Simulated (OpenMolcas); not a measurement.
**Multiconfigurational calculation for Nd³⁺**

- system: Nd³⁺, among 6 point charges of −1.5 e at 2.54 Å, tetragonal octahedron (D4h), axial distortion 1.19, whose field is part of the energies.
- method: state-averaged CASSCF, active space 3 electrons in the shell 4f, basis ANO-RCC-VDZP, DKH2 scalar Hamiltonian, spin-orbit coupling by RASSI with atomic mean-field integrals (OpenMolcas)

## Output (extracts)
```
--- SEWARD ---
Basis set label: ND.ANO-RCC...7S6P4D2F1G.

      Electronic valence basis set:
      ------------------
      Associated Effective Charge  60.000000 au
      Associated Actual Charge     60.000000 au
      Nuclear Model: Point charge

      Shell  nPrim  nBasis  Cartesian Spherical Contaminant
         s      25       7        X
         p      22       6        X
         d      15       4                 X
         f      11       2                 X
         g       4       1                 X
                  Relativistic Douglas-Kroll-Hess integrals:
                    - DKH order of Hamiltonian: 2
                    - DKH order of Properties : 0
                  Atomic mean-field integrals
--- RASSCF ---
Wave function specifications:
      -----------------------------

      Number of closed shell electrons          54
      Number of electrons in active shells       3
      Max number of holes in RAS1 space          0
      Max nr of electrons in RAS3 space          0
      Number of inactive orbitals               27
      Number of active orbitals                  7
      Number of secondary orbitals              34
      Spin quantum number                      1.5
      State symmetry                             2
Orbital specifications:
      -----------------------

      Symmetry species                           1   2
                                                ag  au
      Frozen orbitals                            0   0
      Inactive orbitals                         15  12
      Active orbitals                            0   7
      RAS1 orbitals                              0   0
      RAS2 orbitals                              0   7
      RAS3 orbitals                              0   0
      Secondary orbitals                        21  13
      Deleted orbitals                           0   0
      Number of basis functions                 36  32
      Number of CSFs                            35
      Number of root(s) required                35
      Iter CI   SX   CI       RASSCF       Energy    max ROT     max BLB   max BLB  Level Ln srch  Step   QN
          iter iter root      energy       change     param      element    value   shift minimum  type update
 Nr of preliminary CI iterations:   1
      Total energies have been shifted. Add                -9000.00 au
        1   1    8    0  -619.90560365    0.00E+00  -8.73E-02   10  23 2 -2.10E-01*  0.22   0.00    SX    NO
        2   1    8    0  -619.98698749   -8.14E-02*  3.98E-02   10  23 1  7.03E-02*  0.49   0.00    SX    NO
        3   1    8    0  -619.99600254   -9.02E-03*  8.90E-03   12  25 1 -1.89E-02*  0.41   0.00    SX    NO
        4   1    7    0  -619.99680611   -8.04E-04*  4.04E-03   10  23 1  6.62E-03*  0.44   0.00    SX    NO
        5   1    7    0  -619.99689589   -8.98E-05* -6.77E-04   12  25 1 -2.12E-03*  0.43   0.80    QN   YES
        6   1    6    0  -619.99690646   -1.06E-05*  1.85E-04   11  21 2  5.58E-04*  0.43   1.12    QN   YES
        7   1    5    0  -619.99690695   -4.96E-07* -5.00E-05   10  20 2  9.36E-05   0.43   1.21    QN   YES
        8   1    5    0  -619.99690699   -3.92E-08* -2.99E-05   10  19 2  2.84E-05   0.43   1.04    QN   YES
        9   1    4    0  -619.99690699   -3.50E-09  -5.83E-06   11  21 2 -1.46E-05   0.43   1.11    QN   YES
      Convergence after  9 iterations
       10   1    4    0  -619.99690699   -5.75E-10  -5.83E-06   10  20 2 -3.22E-06   0.43   1.11    QN   YES
      Natural orbitals and occupation numbers for root  1
      sym 2:   0.175224   0.728802   0.774100   0.584999   0.175224   0.280825   0.280825
      Natural orbitals and occupation numbers for root  2
      sym 2:   0.564621   0.300882   0.695665   0.396104   0.042877   0.362262   0.637588
      Natural orbitals and occupation numbers for root  3
      sym 2:   0.042877   0.695665   0.564621   0.396104   0.637588   0.300882   0.362262
::    RASSCF root number  1 Total energy:  -9620.06446524
::    RASSCF root number  2 Total energy:  -9620.06440501
::    RASSCF root number  3 Total energy:  -9620.06440501
::    RASSCF root number  4 Total energy:  -9620.06433079
::    RASSCF root number  5 Total energy:  -9620.06357681
::    RASSCF root number  6 Total energy:  -9620.06341324
::    RASSCF root number  7 Total energy:  -9620.06341324
::    RASSCF root number  8 Total energy:  -9620.06317023
::    RASSCF root number  9 Total energy:  -9620.06310933
::    RASSCF root number 10 Total energy:  -9620.06296509
::    RASSCF root number 11 Total energy:  -9620.06296509
::    RASSCF root number 12 Total energy:  -9620.06291189
::    RASSCF root number 13 Total energy:  -9620.06291130
::    RASSCF root number 14 Total energy:  -9619.99843193
::    RASSCF root number 15 Total energy:  -9619.99843193
::    RASSCF root number 16 Total energy:  -9619.99704730
::    RASSCF root number 17 Total energy:  -9619.99698767
::    RASSCF root number 18 Total energy:  -9619.99643512
::    RASSCF root number 19 Total energy:  -9619.99623571
::    RASSCF root number 20 Total energy:  -9619.99623571
::    RASSCF root number 21 Total energy:  -9619.99610243
::    RASSCF root number 22 Total energy:  -9619.95968718
::    RASSCF root number 23 Total energy:  -9619.95968718
::    RASSCF root number 24 Total energy:  -9619.95952253
::    RASSCF root number 25 Total energy:  -9619.95905008
::    RASSCF root number 26 Total energy:  -9619.95854473
::    RASSCF root number 27 Total energy:  -9619.95844639
::    RASSCF root number 28 Total energy:  -9619.95821093
::    RASSCF root number 29 Total energy:  -9619.95821093
::    RASSCF root number 30 Total energy:  -9619.95772361
--- RASSCF ---
Wave function specifications:
      -----------------------------

      Number of closed shell electrons          54
      Number of electrons in active shells       3
      Max number of holes in RAS1 space          0
      Max nr of electrons in RAS3 space          0
      Number of inactive orbitals               27
      Number of active orbitals                  7
      Number of secondary orbitals              34
      Spin quantum number                      0.5
      State symmetry                             2
Orbital specifications:
      -----------------------

      Symmetry species                           1   2
                                                ag  au
      Frozen orbitals                            0   0
      Inactive orbitals                         15  12
      Active orbitals                            0   7
      RAS1 orbitals                              0   0
      RAS2 orbitals                              0   7
      RAS3 orbitals                              0   0
      Secondary orbitals                        21  13
      Deleted orbitals                           0   0
      Number of basis functions                 36  32
      Number of CSFs                           112
      Number of root(s) required               112
      Iter CI   SX   CI       RASSCF       Energy    max ROT     max BLB   max BLB  Level Ln srch  Step   QN
          iter iter root      energy       change     param      element    value   shift minimum  type update
 Nr of preliminary CI iterations:   1
        1   1    0    0 -9619.89615882    0.00E+00   0.00E+00   16  32 2  5.91E-03*  0.00   0.00    SX    NO
      Natural orbitals and occupation numbers for root  1
      sym 2:   0.405541   0.469633   0.429050   0.384840   0.454894   0.446356   0.409687
      Natural orbitals and occupation numbers for root  2
      sym 2:   0.384840   0.409687   0.469633   0.405541   0.446356   0.454894   0.429050
      Natural orbitals and occupation numbers for root  3
      sym 2:   0.424891   0.467564   0.431542   0.427388   0.411862   0.411862   0.424891
::    RASSCF root number  1 Total energy:  -9619.99824554
::    RASSCF root number  2 Total energy:  -9619.99824554
::    RASSCF root number  3 Total energy:  -9619.99818666
::    RASSCF root number  4 Total energy:  -9619.99810462
::    RASSCF root number  5 Total energy:  -9619.99810462
::    RASSCF root number  6 Total energy:  -9619.99809235
::    RASSCF root number  7 Total energy:  -9619.99783459
::    RASSCF root number  8 Total energy:  -9619.99775606
::    RASSCF root number  9 Total energy:  -9619.99772072
::    RASSCF root number 10 Total energy:  -9619.99770424
::    RASSCF root number 11 Total energy:  -9619.99770424
::    RASSCF root number 12 Total energy:  -9619.97737378
::    RASSCF root number 13 Total energy:  -9619.97736342
::    RASSCF root number 14 Total energy:  -9619.97655197
::    RASSCF root number 15 Total energy:  -9619.97655197
::    RASSCF root number 16 Total energy:  -9619.97601041
::    RASSCF root number 17 Total energy:  -9619.97598486
::    RASSCF root number 18 Total energy:  -9619.97568149
::    RASSCF root number 19 Total energy:  -9619.97568149
::    RASSCF root number 20 Total energy:  -9619.97558170
::    RASSCF root number 21 Total energy:  -9619.96661945
::    RASSCF root number 22 Total energy:  -9619.96649073
::    RASSCF root number 23 Total energy:  -9619.96649073
::    RASSCF root number 24 Total energy:  -9619.96629156
::    RASSCF root number 25 Total energy:  -9619.96557984
::    RASSCF root number 26 Total energy:  -9619.96517531
::    RASSCF root number 27 Total energy:  -9619.96517531
::    RASSCF root number 28 Total energy:  -9619.96447094
::    RASSCF root number 29 Total energy:  -9619.96440785
::    RASSCF root number 30 Total energy:  -9619.96363250
--- RASSI ---
SPIN-FREE ENERGIES:
  (Shifted by EMIN (a.u.) =      -9620.0644652418)

 SF State       Relative EMIN(au)   Rel lowest level(eV)    D:o, cm**(-1)      L_eff

     1             0.0000000000        0.0000000000              0.0000         6.0
     2             0.0000602346        0.0016390671             13.2200         6.0
     3             0.0000602346        0.0016390671             13.2200         6.0
     4             0.0001344509        0.0036585959             29.5086         6.0
     5             0.0008884317        0.0241754589            194.9882         6.0
     6             0.0010520063        0.0286265501            230.8887         6.0
     7             0.0010520063        0.0286265501            230.8887         6.0
     8             0.0012950090        0.0352389906            284.2216         6.0
     9             0.0013559152        0.0368963322            297.5890         6.0
    10             0.0015001549        0.0408212952            329.2459         6.0
    11             0.0015001549        0.0408212952            329.2459         6.0
    12             0.0015533535        0.0422689010            340.9217         6.0
    13             0.0015539378        0.0422848022            341.0499         6.0
    14             0.0660333159        1.7968580632          14492.6377         3.0
    15             0.0660333159        1.7968580632          14492.6377         3.0
    36             0.0662197005        1.8019298473          14533.5444         5.0
    37             0.0662197005        1.8019298473          14533.5444         5.0
    38             0.0662785789        1.8035320091          14546.4667         5.0
    39             0.0663606173        1.8057643883          14564.4720         5.0
    40             0.0663606173        1.8057643883          14564.4720         5.0
    41             0.0663728933        1.8060984347          14567.1663         5.0
    42             0.0666306475        1.8131122855          14623.7368         5.0
    43             0.0667091796        1.8152492519          14640.9726         5.0
    44             0.0667445260        1.8162110762          14648.7302         5.0
    45             0.0667609974        1.8166592871          14652.3453         5.0
    46             0.0667609974        1.8166592871          14652.3453         5.0
    16             0.0674179398        1.8345356007          14796.5275         3.0
    17             0.0674775742        1.8361583357          14809.6157         0.0
    18             0.0680301180        1.8511938173          14930.8851         3.0
    19             0.0682295275        1.8566200266          14974.6504         3.0
    20             0.0682295275        1.8566200266          14974.6504         3.0
    21             0.0683628155        1.8602469764          15003.9037         3.0
    47             0.0870914600        2.3698793577          19114.3661         4.0
    48             0.0871018247        2.3701613945          19116.6409         4.0
    49             0.0879132765        2.3922421226          19294.7339         4.0
    50             0.0879132765        2.3922421226          19294.7339         4.0
    51             0.0884548296        2.4069785339          19413.5911         4.0
    52             0.0884803795        2.4076737806          19419.1987         4.0
    53             0.0887837480        2.4159288605          19485.7804         4.0
    54             0.0887837480        2.4159288605          19485.7804         4.0
Eigenvalues of complex Hamiltonian:
   -----------------------------------
  (Shifted by EMIN (a.u.) =      -9620.0644652418)

 SO State       Relative EMIN(au)   Rel lowest level(eV)    D:o, cm**(-1)     J-value

     1            -0.0168148157        0.0000000000              0.0000         4.4
     2            -0.0168148157        0.0000000000              0.0000         4.4
     3            -0.0166169704        0.0053836441             43.4220         4.2
     4            -0.0166169704        0.0053836441             43.4220         4.2
     5            -0.0159097338        0.0246285335            198.6425         3.9
     6            -0.0159097338        0.0246285335            198.6425         3.9
     7            -0.0156383762        0.0320125503            258.1986         3.1
     8            -0.0156383762        0.0320125503            258.1986         3.1
     9            -0.0155107490        0.0354854622            286.2096         1.7
    10            -0.0155107490        0.0354854622            286.2096         1.7
    11            -0.0076746770        0.2487158453           2006.0286         5.4
    12            -0.0076746770        0.2487158453           2006.0286         5.4
    13            -0.0075641177        0.2517243166           2030.2935         5.2
    14            -0.0075641177        0.2517243166           2030.2935         5.2
    15            -0.0070772877        0.2649716356           2137.1404         5.0
    16            -0.0070772877        0.2649716356           2137.1404         5.0
    17            -0.0068086787        0.2722808595           2196.0932         4.4
    18            -0.0068086787        0.2722808595           2196.0932         4.4
    19            -0.0065398172        0.2795969532           2255.1015         3.5
    20            -0.0065398172        0.2795969532           2255.1015         3.5
    21            -0.0064039906        0.2832929823           2284.9120         1.9
    22            -0.0064039906        0.2832929823           2284.9120         1.9
    23             0.0020808093        0.5141761498           4147.1103         6.4
    24             0.0020808093        0.5141761498           4147.1103         6.4
    25             0.0021516522        0.5161038836           4162.6585         6.3
    26             0.0021516522        0.5161038836           4162.6585         6.3
    27             0.0026525953        0.5297352385           4272.6028         6.1
    28             0.0026525953        0.5297352385           4272.6028         6.1
    29             0.0028725537        0.5357206135           4320.8781         5.6
    30             0.0028725537        0.5357206135           4320.8781         5.6
    31             0.0031395667        0.5429864065           4379.4807         4.9
    32             0.0031395667        0.5429864065           4379.4807         4.9
    33             0.0033493195        0.5486940710           4425.5161         3.8
    34             0.0033493195        0.5486940710           4425.5161         3.8
    35             0.0034482119        0.5513850710           4447.2205         2.1
    36             0.0034482119        0.5513850710           4447.2205         2.1
    37             0.0122601638        0.7911704961           6381.2204         7.4
    38             0.0122601638        0.7911704961           6381.2204         7.4
    39             0.0123024466        0.7923210712           6390.5004         7.3
    40             0.0123024466        0.7923210712           6390.5004         7.3
    41             0.0129668241        0.8103997028           6536.3144         7.2
Weights of the five most important spin-orbit-free states for each spin-orbit state.

 SO State  Total energy (au)           Spin-free states, spin, and weights
 -------------------------------------------------------------------------------------------------------
    1        -0.016815       1 1.5  0.3098    3 1.5  0.2195    2 1.5  0.2195    4 1.5  0.1016    5 1.5  0.0767
    2        -0.016815       1 1.5  0.3098    3 1.5  0.2195    2 1.5  0.2195    4 1.5  0.1016    5 1.5  0.0767
    3        -0.016617       4 1.5  0.2804    2 1.5  0.1679    3 1.5  0.1679    7 1.5  0.0827    6 1.5  0.0827
    4        -0.016617       4 1.5  0.2804    2 1.5  0.1679    3 1.5  0.1679    7 1.5  0.0827    6 1.5  0.0827
    5        -0.015910       7 1.5  0.2113    6 1.5  0.2113    5 1.5  0.2052    9 1.5  0.1717    8 1.5  0.1608
    6        -0.015910       7 1.5  0.2113    6 1.5  0.2113    5 1.5  0.2052    9 1.5  0.1717    8 1.5  0.1608
    7        -0.015638      11 1.5  0.2699   10 1.5  0.2699    8 1.5  0.1571    9 1.5  0.1546    7 1.5  0.0518
    8        -0.015638      11 1.5  0.2699   10 1.5  0.2699    8 1.5  0.1571    9 1.5  0.1546    7 1.5  0.0518
    9        -0.015511      12 1.5  0.3728   13 1.5  0.3715   10 1.5  0.0948   11 1.5  0.0948    9 1.5  0.0207
   10        -0.015511      12 1.5  0.3728   13 1.5  0.3715   10 1.5  0.0948   11 1.5  0.0948    9 1.5  0.0207
   11        -0.007675       4 1.5  0.2581    2 1.5  0.2033    3 1.5  0.2033    5 1.5  0.1440    1 1.5  0.1293
   12        -0.007675       4 1.5  0.2581    2 1.5  0.2033    3 1.5  0.2033    5 1.5  0.1440    1 1.5  0.1293
```

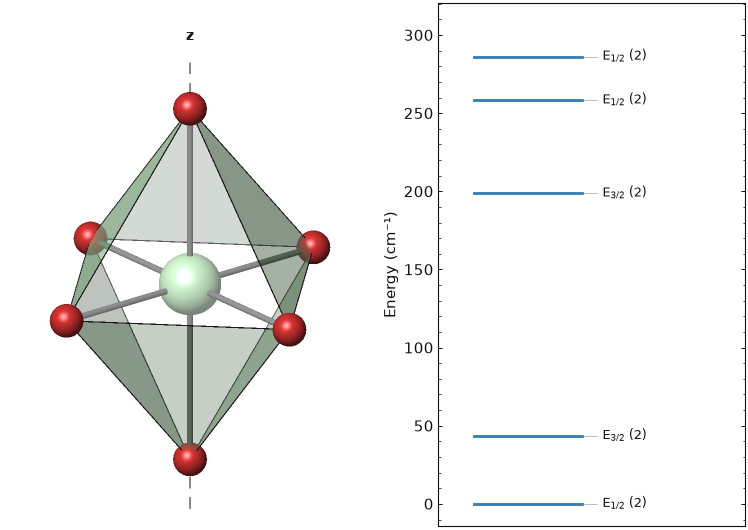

Fig. 1: Nd³⁺ (4f³) among 6 point charges of −1.5 e at 2.54 Å, arranged as: tetragonal octahedron (D4h), axial distortion 1.19, with its levels. Labels give the representation in O, Td, D4 or D3 as the site allows (double group for half-integer spin) where it could be assigned and, in brackets, the degeneracy; spin-free states, where drawn, share the zero of the spin-orbit levels. The ground level is E₁/₂, a Kramers doublet, 98 % from states of spin multiplicity 4 (of the 112 states of multiplicity 2, 89 enter the spin-orbit step), effective J = 4.50, with |mJ| = 1/2 the largest share (98 %). Its principal g values are 0.65, 3.56 and 3.56, easy-plane. The next level lies at 43 cm⁻¹ (E₃/₂). The lowest J multiplet spreads over 286 cm⁻¹.

## Input
```
&GATEWAY
Coord
1

Nd 0.0 0.0 0.0
Basis=ANO-RCC-VDZP
Group=XYZ
NoMove
AngMom=0.0 0.0 0.0
AMFI
XField
3 Angstrom 0
2.540000 0.000000 0.000000 -1.500000
0.000000 2.540000 0.000000 -1.500000
0.000000 0.000000 3.022600 -1.500000
&SEWARD
&RASSCF
FileOrb=start.orb
Symmetry=2
Spin=4
nActEl=3 0 0
Inactive=15 12
Ras2=0 7
CIRoot=35 35 1
SDav=35
CIMx=300
Iter=120 100
PrWF=0.3
OrbListing=Nothing
MaxOrb=0
>>> COPY $Project.JobIph JOB001
&RASSCF
FileOrb=start.orb
Symmetry=2
Spin=2
nActEl=3 0 0
Inactive=15 12
Ras2=0 7
CIRoot=112 112 1
SDav=112
CIMx=300
Iter=120 100
PrWF=0.3
OrbListing=Nothing
MaxOrb=0
CIOnly
>>> COPY $Project.JobIph JOB002
&RASSI
NrOfJobIphs=2 35 89
1 2 3 4 5 6 7 8 9 10 11 12 13 14 15 16 17 18 19 20 21 22 23 24 25 26 27
28 29 30 31 32 33 34 35
1 2 3 4 5 6 7 8 9 10 11 12 13 14 15 16 17 18 19 20 21 22 23 24 25 26 27
28 29 30 31 32 33 34 35 36 37 38 39 40 41 42 43 44 45 46 47 48 49 50 51
52 53 54 55 56 57 58 59 60 61 62 63 64 65 66 67 68 69 70 71 72 73 74 75
76 77 78 79 80 81 82 83 84 85 86 87 88 89
IphNames
JOB001
JOB002
EJob
SpinOrbit
DIPRint=1.0
SOCoupling=1000.0
Subsets=2
Property=9
'ANGMOM' 1 'ANGMOM' 2 'ANGMOM' 3 'MLTPL  1' 1 'MLTPL  1' 2 'MLTPL  1' 3
'AMFI' 1 'AMFI' 2 'AMFI' 3
SOProperty=3
'ANGMOM' 1 'ANGMOM' 2 'ANGMOM' 3
```

The file start.orb holds starting orbitals from an earlier step. A driver script formed the levels outside the program, from RASSI's spin-orbit matrix and the active-space energies, averaged over the components of each term or state.

Run as:
```bash
OMP_NUM_THREADS=1 MOLCAS_MEM=2252 MOLCAS_PROJECT=a pymolcas a.inp > a.log  # once for each step of the input, in one work folder
```

## Summary

- outcome: converged
- energy of the lowest spin-free term: −9620.06447 hartree
- energy of the lowest spin-orbit level: −9620.08128 hartree
- largest spread among components of a term: 0.4 cm⁻¹
- hardware: 1 CPU thread, shared host
- wall time: 32 s

## Remarks

Without dynamic correlation the splittings between terms come out too large, often by 20 to 50 %. Limits: high states of lower spin left out of the spin-orbit mixing; point charges have no covalency; spin-free states above about 49,000 cm⁻¹ are left out of the spin-orbit step.
